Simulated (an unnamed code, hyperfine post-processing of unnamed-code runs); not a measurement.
# VPO4: isotropic lines and sites in a paramagnetic 31P spectrum

Calculated values: DFT, PBEsol+U, plane-wave PAW, default files (PAW set soft_2), collinear spin, scalar-relativistic (unnamed code), contact and point-dipole shifts scaled to 320 K with Θ = 0 K (a pure Curie law); spin-only moments, above the ordering temperature.

```cif
data_structure
_symmetry_space_group_name_H-M 'P 1'
_symmetry_Int_Tables_number 1
_cell_length_a 4.6851
_cell_length_b 4.6851
_cell_length_c 6.2847
_cell_angle_alpha 90.000
_cell_angle_beta 90.000
_cell_angle_gamma 112.121
_cell_volume 127.80
loop_
_atom_site_label
_atom_site_type_symbol
_atom_site_fract_x
_atom_site_fract_y
_atom_site_fract_z
_atom_site_occupancy
V1 V 0.00000 0.00000 0.50000 1
V2 V 0.00000 0.00000 0.00000 1
P3 P 0.35144 0.64856 0.75000 1
P4 P 0.64856 0.35144 0.25000 1
O5 O 0.28683 0.22361 0.25000 1
O6 O 0.71317 0.77639 0.75000 1
O7 O 0.22361 0.28683 0.75000 1
O8 O 0.77639 0.71317 0.25000 1
O9 O 0.75450 0.24550 0.45404 1
O10 O 0.24550 0.75450 0.95404 1
O11 O 0.24550 0.75450 0.54596 1
O12 O 0.75450 0.24550 0.04596 1
```

31P MAS at 11.7 T (201.8 MHz), 30 kHz, 320 K; contact and dipolar shift alone, no orbital or quadrupolar part; lines under 1.5 % of the strongest are left out. Lines of the NMR spectrum (strongest = 100):

| position (ppm) | intensity |
| --- | --- |
| 10783.4 | 3.1 |
| 10932.0 | 12 |
| 11080.7 | 100 |
| 11229.3 | 15 |

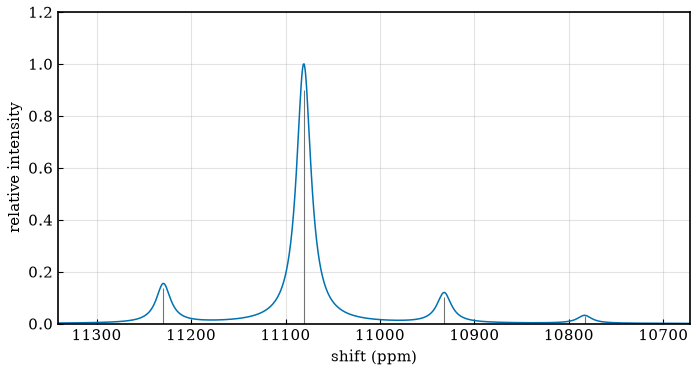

The NMR spectrum, broadened with Lorentzians of width 19 ppm; bars mark the lines.

Q: Find the isotropic shifts among the lines and assign them to the P sites.

Sidebands are spaced by 149 ppm (the spinning rate over the resonance of 201.8 MHz). An isotropic line need not be the tallest: it is the area-weighted centre of its own family of sidebands, and the one that stays put when the rate is changed. Isotropic shifts: 11081 ppm for atom 3 and the 1 atom equivalent to it (6 V through links of 126 to 131° (6)), reduced anisotropy -193 ppm.

Measured cost: 13 s on 4 threads of Arm Neoverse V1, shared host (unnamed code, SCF and fields at the nuclei, PBEsol+U, spin-polarised, VPO4, 12 atoms, k-mesh 5×5×4, cutoff 420 eV).

[Logs are printed without paths, hosts, clocks, repeated set-up lines and the standing remarks that a program may print on its own settings, such as how far it seeks lower states.]

[Hosts, paths, dates, database ids (printed as entryN), source tags and the programs' standing remarks are cut or masked in the printed files.]
